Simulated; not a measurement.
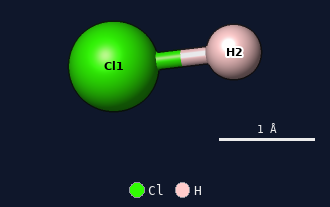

Figure 1. The structure as given in the input (ball-and-stick view, seen at a tilt; atoms are numbered from 1 in the order of the input). Bond lengths as drawn: Cl–H 1.29 Å.

## Run report: HCl, geometry relaxation

The run: geometry relaxation of HCl. Method and program: RKS PBE0-D4/def2-TZVP.

Figures and captions count atoms from 1; the log counts them from 0 in places.

## What the program printed
```
Functional definition: PBE0
  name "PBE0"
  cite "Adamo & Barone, J. Chem. Phys. 110, 6158 (1999) doi:10.1063/1.478522"
  cite "Perdew, Burke & Ernzerhof, Phys. Rev. Lett. 77, 3865 (1996) doi:10.1103/PhysRevLett.77.3865"
  parent pbe
  parameter a = 0.25
  parameter kappa = 0.804
  parameter beta = 0.06672455060314922
  exchange = (1 - a)*pbe_x(kappa = kappa, mu = beta*pi^2/3) + a*exact_x
  correlation = pbe_c(beta = beta)
312 factors; their error is unknown
mean field evaluation 1: about -12535.0541 eV, gradient 9.4e0 eV
mean field evaluation 2: about -12535.1319 eV, gradient 8.8e0 eV
mean field evaluation 4: about -12535.2737 eV, gradient 2.3e-1 eV
mean field evaluation 8: about -12535.3124 eV, gradient 6.0e-4 eV
mean field -12535.31236633 eV, -460.6642327228 hartree, gradient 4.2e-5 eV, S^2 0.000000; 0 other end points of the search recorded, 0 dependent functions left out
the calculation of the forces begins
reference -12535.31238176 eV, -460.6642332898 hartree; 9, 9 occupied and 34, 34 virtual orbitals, 312 factors
relax step   1: F+E_penalty+E_count = -12535.31695683 eV  Δ(F+E_penalty+E_count) = +0.000e0 eV  max|allowed force component| = 3.767e-1 eV/Å  Δτ_max = 0.0000 Å  (20 SCF iters, accepted)
these checks for a lower state are left out or cut short: starts, cluster_reference, orbital_swaps, neighbouring_geometries, increment
312 factors; their error is unknown
mean field evaluation 16: about -12535.3158 eV, gradient 9.4e-6 eV
mean field -12535.31579460 eV, -460.6643587093 hartree, gradient 9.7e-6 eV, S^2 0.000000; 0 other end points of the search recorded, 0 dependent functions left out
the calculation of the forces begins
reference -12535.31580998 eV, -460.6643592744 hartree; 9, 9 occupied and 34, 34 virtual orbitals, 312 factors
relax step   2: F+E_penalty+E_count = -12535.32037757 eV  Δ(F+E_penalty+E_count) = -3.421e-3 eV  max|allowed force component| = 1.540e-1 eV/Å  Δτ_max = 0.0048 Å  (25 SCF iters, accepted)
these checks for a lower state are left out or cut short: starts, cluster_reference, orbital_swaps, neighbouring_geometries, increment
312 factors; their error is unknown
mean field -12535.31645808 eV, -460.6643830917 hartree, gradient 1.0e-5 eV, S^2 0.000000; 0 other end points of the search recorded, 0 dependent functions left out
the calculation of the forces begins
reference -12535.31647342 eV, -460.6643836556 hartree; 9, 9 occupied and 34, 34 virtual orbitals, 312 factors
relax step   3: F+E_penalty+E_count = -12535.32103585 eV  Δ(F+E_penalty+E_count) = -6.583e-4 eV  max|allowed force component| = 4.134e-3 eV/Å  Δτ_max = 0.0033 Å  (24 SCF iters, accepted)
312 factors; their error is unknown
mean field evaluation 32: about -12535.1427 eV, gradient 8.7e0 eV
```

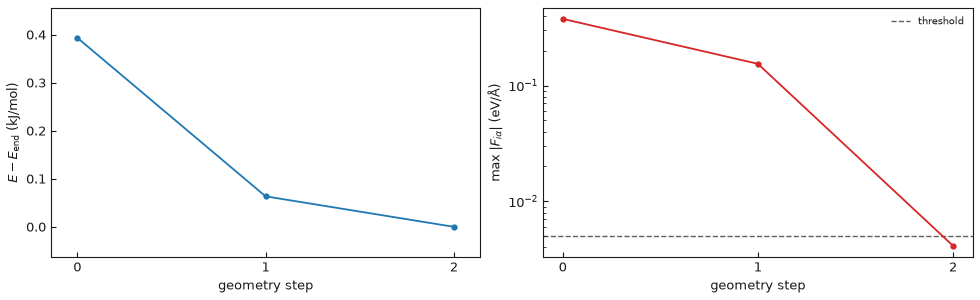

Figure 2. Progress of the relaxation, step by step (the first geometry is step 0 here and step 1 in the log). The largest moves after the best rigid fit, 0.008 Å, are those of Cl1 and H2. Largest moves by element: H 0.008 Å, Cl 0.008 Å. Among the contacts that change: Cl1–H2 1.295 → 1.279 Å. The energy falls by 0.39 kJ/mol in 2 geometry steps. Largest force component: 0.38 eV/Å at the start, 0.0041 eV/Å at the end. (Atoms are counted from 1 in the order of the input.)

```
mean field -12535.31645808 eV, -460.6643830917 hartree, gradient 1.0e-5 eV, S^2 0.000000; 1 other end points of the search recorded, 0 dependent functions left out
the calculation of the forces begins
reference -12535.31647342 eV, -460.6643836556 hartree; 9, 9 occupied and 34, 34 virtual orbitals, 312 factors
Total energy: -12535.32105120 eV, -460.6645518856 hartree
Atom 0 at     1.766120    -2.179826     0.985680 Å, force     0.004134    -0.003410     0.001133 eV/Å
Atom 1 at     0.801124    -1.383634     0.721228 Å, force    -0.004134     0.003410    -0.001133 eV/Å
Dipole moment:    -0.198160     0.163497    -0.054305 e Å
```

## Trajectory as extended XYZ (Å, eV, eV/Å), 3 frames, from step=1 to step=3
```
2
Properties=species:S:1:pos:R:3:forces:R:3 step=1 energy=-12535.31696
Cl    1.7723   -2.1849    0.9874   -0.3767   0.3108  -0.1032
H     0.7950   -1.3786    0.7195    0.3767  -0.3108   0.1032
2
Properties=species:S:1:pos:R:3:forces:R:3 step=2 energy=-12535.32038
Cl    1.7686   -2.1819    0.9864   -0.1540   0.1271  -0.0422
H     0.7986   -1.3816    0.7205    0.1540  -0.1271   0.0422
2
Properties=species:S:1:pos:R:3:forces:R:3 step=3 energy=-12535.32104
Cl    1.7661   -2.1798    0.9857    0.0041  -0.0034   0.0011
H     0.8011   -1.3836    0.7212   -0.0041   0.0034  -0.0011
```

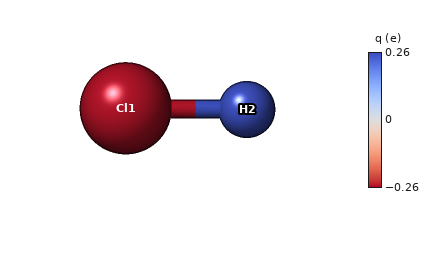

Figure 3. Mulliken charges, as the colour of each atom (ball-and-stick view, seen on its broad side; atoms are numbered from 1 in the order of the input). By element: Cl −0.25 and H +0.25 e.

This output came from the following input.

## The input
```yaml
crystal:
  periodic: [false, false, false]
  atoms:
    - {symbol: Cl, position_ang: [1.772262, -2.184894, 0.987363]}
    - {symbol: H, position_ang: [0.794982, -1.378566, 0.719545]}
basis:
  gaussian: {orbitals: def2-TZVP}
hamiltonian: {xc: pbe0, dispersion: d4}
relax: {f_tol: 0.005, max_steps: 200}
```

Run as:
```bash
dft run in.yaml --threads 4 --pin off --events-out ev --progress --plain --max-ram 9574MiB
```

## Results in brief

| quantity | value |
| --- | --- |
| outcome | converged |
| total energy | −12535.3211 eV |
| mean-field energy | −12535.3165 eV |
| dispersion energy | −0.0046 eV |
| SCF solution under orbital rotations | stable |
| largest force (length of the vector) at the end | 0.005 eV/Å |
| dipole moment | 1.26 D |
| hardware | 4 threads of Arm Neoverse V1, 23 GiB of memory available, shared host |
| wall time | 0.55 s (CPU time 1.5 s) |
| peak memory | 0.46 GiB |
